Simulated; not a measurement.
# Run report: CH5FO4W, molecular dynamics (part 1 of 3)

The run: molecular dynamics of CH5FO4W. Method and program: RKS PBE-d3bj/def2-SVP.

The geometry comes from this level: PBE0-D4/def2-TZVP. Figures and captions count atoms from 1; the log counts them from 0 in places.

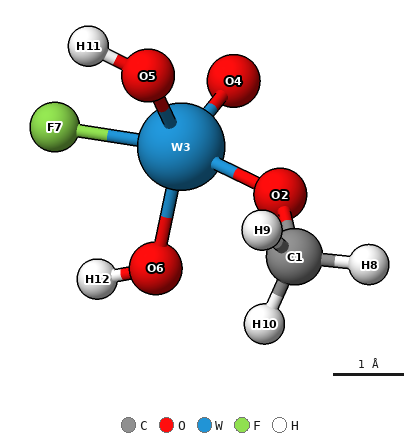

The starting structure (ball-and-stick view, seen at a tilt; atoms are numbered from 1 in the order of the input). Sticks mark near contacts.

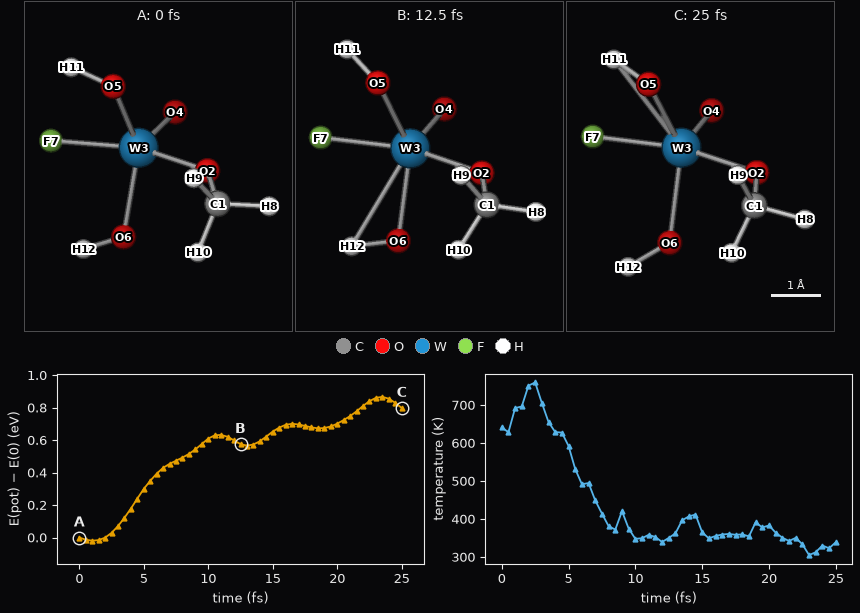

Frames of the molecular dynamics (ball-and-stick, seen at a tilt) above the curves, on which the letters mark them. The trajectory kept here has 51 frames over 25 fs. The temperature starts at 642 K, ranges from 305 to 759 K and averages 357 K over the second half. The potential energy ends 0.798 eV above its first value. After an unweighted best fit of the last frame on the first, the root-mean-square displacement is 0.25 Å, and H12 has moved furthest (0.58 Å).

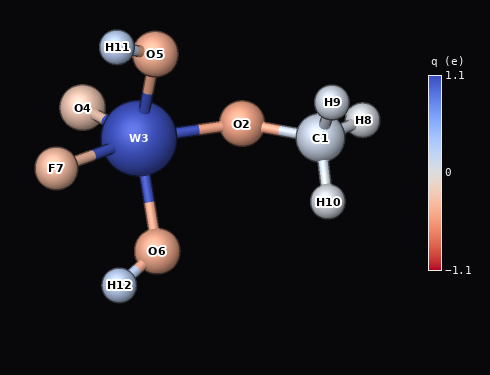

Mulliken charges, as the colour of each atom (ball-and-stick view, seen at a tilt; atoms are numbered from 1 in the order of the input). By element: C +0.13, O −0.46 to −0.23, W +1.05, F −0.33 and H +0.05 to +0.24 e.

These pictures come from the run below.

## The input
```yaml
crystal:
  periodic: [false, false, false]
  atoms:
    - {symbol: C, position_ang: [0.246760, -1.044996, 1.729792]}
    - {symbol: O, position_ang: [-0.639531, -0.533111, 0.772627]}
    - {symbol: W, position_ang: [-0.538490, 0.447633, -0.786950]}
    - {symbol: O, position_ang: [-2.166700, 0.658896, -1.189682]}
    - {symbol: O, position_ang: [0.208895, -1.064790, -1.668107]}
    - {symbol: O, position_ang: [0.132862, 1.909940, 0.234086]}
    - {symbol: F, position_ang: [0.285885, 1.393058, -2.220712]}
    - {symbol: H, position_ang: [-0.326943, -1.537106, 2.516315]}
    - {symbol: H, position_ang: [0.919576, -1.769127, 1.260945]}
    - {symbol: H, position_ang: [0.833348, -0.227903, 2.160633]}
    - {symbol: H, position_ang: [0.603626, -0.939821, -2.535170]}
    - {symbol: H, position_ang: [0.517811, 2.652028, -0.239677]}
basis:
  gaussian: {orbitals: def2-SVP}
hamiltonian: {xc: {name: PBE}, dispersion: d3bj}
md: {timestep: 0.5 fs, n_steps: 50, ensemble: nvt_langevin, temperature: 700, initial_velocities: maxwell_boltzmann, friction: 0.01, seed: 583}
```

Command:
```bash
dft run in.yaml --threads 4 --pin off --events-out ev --progress --plain --max-ram 11315MiB
```

## Log
```
Functional definition: PBE
  name "PBE"
  cite "Perdew, Burke & Ernzerhof, Phys. Rev. Lett. 77, 3865 (1996) doi:10.1103/PhysRevLett.77.3865"
  parent pbe
  parameter kappa = 0.804
  parameter beta = 0.06672455060314922
  exchange = pbe_x(kappa = kappa, mu = beta*pi^2/3)
  correlation = pbe_c(beta = beta)
1475 factors; their error is unknown
mean field evaluation 1: about -13809.4261 eV, gradient 1.2e2 eV
mean field evaluation 2: about -13560.2846 eV, gradient 3.3e2 eV
mean field evaluation 4: about -13831.9656 eV, gradient 4.0e1 eV
mean field evaluation 8: about -13834.9834 eV, gradient 1.4e0 eV
mean field evaluation 16: about -13834.9268 eV, gradient 2.1e-2 eV
mean field -13834.92682610 eV, -508.4241832090 hartree, gradient 5.7e-5 eV, S^2 0.000000; 0 other end points of the search recorded, 0 dependent functions left out
the calculation of the forces begins
reference -13834.92689426 eV, -508.4241857139 hartree; 33, 33 occupied and 108, 108 virtual orbitals, 1475 factors
md step     0: t =     0.00 fs  T =   641.7 K  F+E_penalty+E_count = -13835.18899753 eV  E_kin = 0.995302 eV  (35 SCF iters)
these checks for a lower state are left out or cut short: starts, cluster_reference, orbital_swaps, neighbouring_geometries, increment
1475 factors; their error is unknown
mean field -13834.94021847 eV, -508.4246753695 hartree, gradient 1.9e-5 eV, S^2 0.000000; 0 other end points of the search recorded, 0 dependent functions left out
the calculation of the forces begins
reference -13834.94028663 eV, -508.4246778743 hartree; 33, 33 occupied and 108, 108 virtual orbitals, 1475 factors
md step     1: t =     0.50 fs  T =   628.1 K  F+E_penalty+E_count = -13835.20230844 eV  E_kin = 0.974301 eV  (34 SCF iters, 7 dispersion substeps)
[... from here on the SCF iterations and repeated set-up lines of each step are left out, up to the last step ...]
md step     2: t =     1.00 fs  T =   691.9 K  F+E_penalty+E_count = -13835.20833672 eV  E_kin = 1.073144 eV  (33 SCF iters, 7 dispersion substeps)
md step     3: t =     1.50 fs  T =   696.4 K  F+E_penalty+E_count = -13835.20477301 eV  E_kin = 1.080169 eV  (33 SCF iters, 7 dispersion substeps)
md step     4: t =     2.00 fs  T =   751.1 K  F+E_penalty+E_count = -13835.18941758 eV  E_kin = 1.165011 eV  (33 SCF iters, 7 dispersion substeps)
md step     5: t =     2.50 fs  T =   759.5 K  F+E_penalty+E_count = -13835.15981853 eV  E_kin = 1.178050 eV  (34 SCF iters, 9 dispersion substeps)
md step     6: t =     3.00 fs  T =   705.7 K  F+E_penalty+E_count = -13835.11824025 eV  E_kin = 1.094562 eV  (33 SCF iters, 9 dispersion substeps)
md step     7: t =     3.50 fs  T =   655.4 K  F+E_penalty+E_count = -13835.06706072 eV  E_kin = 1.016677 eV  (35 SCF iters, 9 dispersion substeps)
md step     8: t =     4.00 fs  T =   628.9 K  F+E_penalty+E_count = -13835.01010047 eV  E_kin = 0.975534 eV  (35 SCF iters, 9 dispersion substeps)
md step     9: t =     4.50 fs  T =   627.5 K  F+E_penalty+E_count = -13834.94845840 eV  E_kin = 0.973268 eV  (35 SCF iters, 9 dispersion substeps)
md step    10: t =     5.00 fs  T =   592.3 K  F+E_penalty+E_count = -13834.88890661 eV  E_kin = 0.918698 eV  (35 SCF iters, 9 dispersion substeps)
md step    11: t =     5.50 fs  T =   531.3 K  F+E_penalty+E_count = -13834.83923353 eV  E_kin = 0.824160 eV  (35 SCF iters, 9 dispersion substeps)
md step    12: t =     6.00 fs  T =   491.6 K  F+E_penalty+E_count = -13834.79512710 eV  E_kin = 0.762532 eV  (36 SCF iters, 9 dispersion substeps)
md step    13: t =     6.50 fs  T =   494.5 K  F+E_penalty+E_count = -13834.75939244 eV  E_kin = 0.767080 eV  (36 SCF iters, 9 dispersion substeps)
md step    14: t =     7.00 fs  T =   448.7 K  F+E_penalty+E_count = -13834.73462882 eV  E_kin = 0.696015 eV  (36 SCF iters, 9 dispersion substeps)
md step    15: t =     7.50 fs  T =   414.2 K  F+E_penalty+E_count = -13834.71539006 eV  E_kin = 0.642524 eV  (36 SCF iters, 9 dispersion substeps)
md step    16: t =     8.00 fs  T =   381.1 K  F+E_penalty+E_count = -13834.69610816 eV  E_kin = 0.591060 eV  (36 SCF iters, 9 dispersion substeps)
md step    17: t =     8.50 fs  T =   372.1 K  F+E_penalty+E_count = -13834.67377016 eV  E_kin = 0.577219 eV  (36 SCF iters, 9 dispersion substeps)
md step    18: t =     9.00 fs  T =   420.7 K  F+E_penalty+E_count = -13834.64608181 eV  E_kin = 0.652504 eV  (35 SCF iters, 9 dispersion substeps)
md step    19: t =     9.50 fs  T =   374.6 K  F+E_penalty+E_count = -13834.61238744 eV  E_kin = 0.581102 eV  (36 SCF iters, 9 dispersion substeps)
md step    20: t =    10.00 fs  T =   347.7 K  F+E_penalty+E_count = -13834.57921629 eV  E_kin = 0.539386 eV  (38 SCF iters, 9 dispersion substeps)
md step    21: t =    10.50 fs  T =   349.4 K  F+E_penalty+E_count = -13834.55889827 eV  E_kin = 0.541980 eV  (36 SCF iters, 9 dispersion substeps)
md step    22: t =    11.00 fs  T =   358.4 K  F+E_penalty+E_count = -13834.55667206 eV  E_kin = 0.555970 eV  (36 SCF iters, 9 dispersion substeps)
md step    23: t =    11.50 fs  T =   352.4 K  F+E_penalty+E_count = -13834.56825638 eV  E_kin = 0.546643 eV  (34 SCF iters, 9 dispersion substeps)
md step    24: t =    12.00 fs  T =   339.4 K  F+E_penalty+E_count = -13834.59055246 eV  E_kin = 0.526509 eV  (35 SCF iters, 9 dispersion substeps)
md step    25: t =    12.50 fs  T =   350.2 K  F+E_penalty+E_count = -13834.61316434 eV  E_kin = 0.543204 eV  (36 SCF iters, 9 dispersion substeps)
md step    26: t =    13.00 fs  T =   362.1 K  F+E_penalty+E_count = -13834.62283626 eV  E_kin = 0.561715 eV  (37 SCF iters, 9 dispersion substeps)
md step    27: t =    13.50 fs  T =   396.6 K  F+E_penalty+E_count = -13834.61572228 eV  E_kin = 0.615205 eV  (37 SCF iters, 9 dispersion substeps)
md step    28: t =    14.00 fs  T =   406.8 K  F+E_penalty+E_count = -13834.59587769 eV  E_kin = 0.630963 eV  (37 SCF iters, 9 dispersion substeps)
md step    29: t =    14.50 fs  T =   411.7 K  F+E_penalty+E_count = -13834.56677272 eV  E_kin = 0.638618 eV  (37 SCF iters, 9 dispersion substeps)
md step    30: t =    15.00 fs  T =   365.0 K  F+E_penalty+E_count = -13834.53579192 eV  E_kin = 0.566143 eV  (37 SCF iters, 9 dispersion substeps)
md step    31: t =    15.50 fs  T =   349.0 K  F+E_penalty+E_count = -13834.51170036 eV  E_kin = 0.541265 eV  (36 SCF iters, 9 dispersion substeps)
md step    32: t =    16.00 fs  T =   355.2 K  F+E_penalty+E_count = -13834.49444983 eV  E_kin = 0.551019 eV  (38 SCF iters, 9 dispersion substeps)
md step    33: t =    16.50 fs  T =   359.1 K  F+E_penalty+E_count = -13834.48817053 eV  E_kin = 0.557077 eV  (36 SCF iters, 9 dispersion substeps)
md step    34: t =    17.00 fs  T =   360.6 K  F+E_penalty+E_count = -13834.49223491 eV  E_kin = 0.559390 eV  (36 SCF iters, 9 dispersion substeps)
md step    35: t =    17.50 fs  T =   358.4 K  F+E_penalty+E_count = -13834.50130304 eV  E_kin = 0.555998 eV  (36 SCF iters, 9 dispersion substeps)
md step    36: t =    18.00 fs  T =   359.5 K  F+E_penalty+E_count = -13834.51027362 eV  E_kin = 0.557650 eV  (37 SCF iters, 9 dispersion substeps)
md step    37: t =    18.50 fs  T =   354.2 K  F+E_penalty+E_count = -13834.51591959 eV  E_kin = 0.549463 eV  (37 SCF iters, 9 dispersion substeps)
md step    38: t =    19.00 fs  T =   391.2 K  F+E_penalty+E_count = -13834.51456176 eV  E_kin = 0.606819 eV  (36 SCF iters, 9 dispersion substeps)
md step    39: t =    19.50 fs  T =   377.7 K  F+E_penalty+E_count = -13834.50460901 eV  E_kin = 0.585894 eV  (37 SCF iters, 9 dispersion substeps)
md step    40: t =    20.00 fs  T =   383.1 K  F+E_penalty+E_count = -13834.48747363 eV  E_kin = 0.594172 eV  (36 SCF iters, 9 dispersion substeps)
md step    41: t =    20.50 fs  T =   364.0 K  F+E_penalty+E_count = -13834.46503720 eV  E_kin = 0.564591 eV  (38 SCF iters, 9 dispersion substeps)
md step    42: t =    21.00 fs  T =   350.8 K  F+E_penalty+E_count = -13834.44087706 eV  E_kin = 0.544116 eV  (37 SCF iters, 9 dispersion substeps)
md step    43: t =    21.50 fs  T =   342.1 K  F+E_penalty+E_count = -13834.41127237 eV  E_kin = 0.530595 eV  (37 SCF iters, 9 dispersion substeps)
md step    44: t =    22.00 fs  T =   350.4 K  F+E_penalty+E_count = -13834.37853047 eV  E_kin = 0.543536 eV  (37 SCF iters, 9 dispersion substeps)
md step    45: t =    22.50 fs  T =   333.4 K  F+E_penalty+E_count = -13834.34858507 eV  E_kin = 0.517189 eV  (36 SCF iters, 9 dispersion substeps)
md step    46: t =    23.00 fs  T =   305.0 K  F+E_penalty+E_count = -13834.32823733 eV  E_kin = 0.473061 eV  (35 SCF iters, 9 dispersion substeps)
md step    47: t =    23.50 fs  T =   312.6 K  F+E_penalty+E_count = -13834.32210718 eV  E_kin = 0.484921 eV  (37 SCF iters, 9 dispersion substeps)
md step    48: t =    24.00 fs  T =   330.1 K  F+E_penalty+E_count = -13834.33375250 eV  E_kin = 0.512076 eV  (37 SCF iters, 9 dispersion substeps)
md step    49: t =    24.50 fs  T =   322.9 K  F+E_penalty+E_count = -13834.35911370 eV  E_kin = 0.500859 eV  (37 SCF iters, 9 dispersion substeps)
these checks for a lower state are left out or cut short: starts, cluster_reference, orbital_swaps, neighbouring_geometries, increment
1475 factors; their error is unknown
mean field -13834.13177016 eV, -508.3949654422 hartree, gradient 1.0e-5 eV, S^2 0.000000; 0 other end points of the search recorded, 0 dependent functions left out
the calculation of the forces begins
reference -13834.13183805 eV, -508.3949679369 hartree; 33, 33 occupied and 108, 108 virtual orbitals, 1475 factors
1475 factors; their error is unknown
mean field evaluation 448: about -13834.1318 eV, gradient 3.1e-4 eV
mean field -13834.13177016 eV, -508.3949654422 hartree, gradient 1.1e-5 eV, S^2 0.000000; 1 other end points of the search recorded, 0 dependent functions left out
the calculation of the forces begins
reference -13834.13183805 eV, -508.3949679369 hartree; 33, 33 occupied and 108, 108 virtual orbitals, 1475 factors
md step    50: t =    25.00 fs  T =   338.8 K  F+E_penalty+E_count = -13834.39051527 eV  E_kin = 0.525556 eV  (36 SCF iters, 9 dispersion substeps)
Total energy: -13834.39058316 eV, -508.4044766444 hartree
Atom 0 at     0.344817    -0.939693     1.736093 Å, force    -2.070577     0.222442     0.127457 eV/Å
Atom 1 at    -0.768066    -0.487592     0.888294 Å, force     1.538906    -0.309062    -1.374039 eV/Å
Atom 2 at    -0.548030     0.453338    -0.800228 Å, force     3.755945    -0.752191     1.339170 eV/Å
Atom 3 at    -2.112593     0.684865    -1.350840 Å, force    -2.012278     0.172019    -0.223679 eV/Å
Atom 4 at     0.379158    -1.106348    -1.733010 Å, force    -1.477562     1.916590    -0.520285 eV/Å
Atom 5 at     0.131728     1.947699     0.349439 Å, force     0.759523    -0.317995    -1.259664 eV/Å
Atom 6 at     0.304868     1.300346    -2.303223 Å, force     0.049191     0.398025     0.385807 eV/Å
Atom 7 at    -0.181267    -1.223688     2.653282 Å, force    -0.018317    -0.669269     0.448232 eV/Å
Atom 8 at     0.912021    -1.806194     1.331412 Å, force    -0.054821     0.333515    -0.231983 eV/Å
Atom 9 at     0.939464    -0.092924     2.089678 Å, force     0.667362     0.550567    -0.507181 eV/Å
Atom 10 at     0.349748    -0.809146    -2.719282 Å, force     0.283477    -0.758182     1.884466 eV/Å
Atom 11 at     1.002389     2.441979     0.201376 Å, force    -1.420850    -0.786459    -0.068302 eV/Å
Dipole moment:     0.590286    -0.084241     0.364684 e Å
```

## Trajectory as extended XYZ (Å, eV, eV/Å), 38 of the 51 frames kept, from step=0 to step=50
```
12
Properties=species:S:1:pos:R:3:forces:R:3 step=0 time_fs=0.0 energy=-13835.18900 temperature=641.7
C     0.2468   -1.0450    1.7298   -0.3305   0.1217  -0.2474
O    -0.6395   -0.5331    0.7726   -0.1524  -0.3938   0.6214
W    -0.5385    0.4476   -0.7870    0.7387   0.0498  -0.0625
O    -2.1667    0.6589   -1.1897   -1.5089   0.1984  -0.3761
O     0.2089   -1.0648   -1.6681   -0.0506  -0.6011   0.3167
O     0.1329    1.9099    0.2341   -0.0757  -0.0411   0.6857
F     0.2859    1.3931   -2.2207    0.2587   0.2725  -0.4154
H    -0.3269   -1.5371    2.5163   -0.2618  -0.2904   0.4704
H     0.9196   -1.7691    1.2609    0.3926  -0.3991  -0.2230
H     0.8333   -0.2279    2.1606    0.3446   0.4225   0.2537
H     0.6036   -0.9398   -2.5352    0.3269   0.0578  -0.6855
H     0.5178    2.6520   -0.2397    0.3183   0.6028  -0.3381
12
Properties=species:S:1:pos:R:3:forces:R:3 step=1 time_fs=0.5 energy=-13835.20231 temperature=628.1
C     0.2452   -1.0409    1.7293   -0.1364   0.1441  -0.1025
O    -0.6413   -0.5316    0.7743   -0.2159  -0.3429   0.6520
W    -0.5387    0.4478   -0.7863    0.6794  -0.0656  -0.2799
O    -2.1685    0.6593   -1.1946   -1.3276   0.1777  -0.3166
O     0.2158   -1.0665   -1.6725   -0.1777  -0.4906   0.5625
O     0.1319    1.9092    0.2393   -0.0299   0.0478   0.5551
F     0.2864    1.3899   -2.2240    0.2369   0.2853  -0.3374
H    -0.3159   -1.5340    2.5311   -0.2048  -0.2354   0.2935
H     0.9198   -1.7535    1.2445    0.3615  -0.4648  -0.1538
H     0.8500   -0.2290    2.1590    0.1930   0.3503   0.1635
H     0.5978   -0.9557   -2.5449    0.3534   0.0923  -0.7735
H     0.5304    2.6406   -0.2455    0.2680   0.5018  -0.2628
12
Properties=species:S:1:pos:R:3:forces:R:3 step=3 time_fs=1.5 energy=-13835.20477 temperature=696.4
C     0.2415   -1.0339    1.7285    0.3802   0.0139   0.1110
O    -0.6452   -0.5288    0.7776   -0.3315  -0.2408   0.7237
W    -0.5387    0.4483   -0.7852    0.4938  -0.2792  -0.7142
O    -2.1726    0.6607   -1.2047   -0.9127   0.1261  -0.1802
O     0.2305   -1.0705   -1.6804   -0.2966  -0.2456   0.7564
O     0.1298    1.9082    0.2499    0.0908   0.2298   0.2574
F     0.2874    1.3834   -2.2310    0.1998   0.3156  -0.1860
H    -0.2954   -1.5317    2.5616   -0.0513  -0.0890  -0.1370
H     0.9255   -1.7243    1.2063    0.1461  -0.4569   0.1092
H     0.8844   -0.2330    2.1554   -0.1359   0.2087  -0.0047
H     0.5918   -0.9891   -2.5669    0.2753   0.1274  -0.6525
H     0.5592    2.6140   -0.2593    0.1420   0.2901  -0.0831
```

Timing: the run behind this (12 atoms in its input) took 38 s (wall time) on 4 threads of AMD EPYC 9R45. The host was shared with other jobs. The program was a development build.
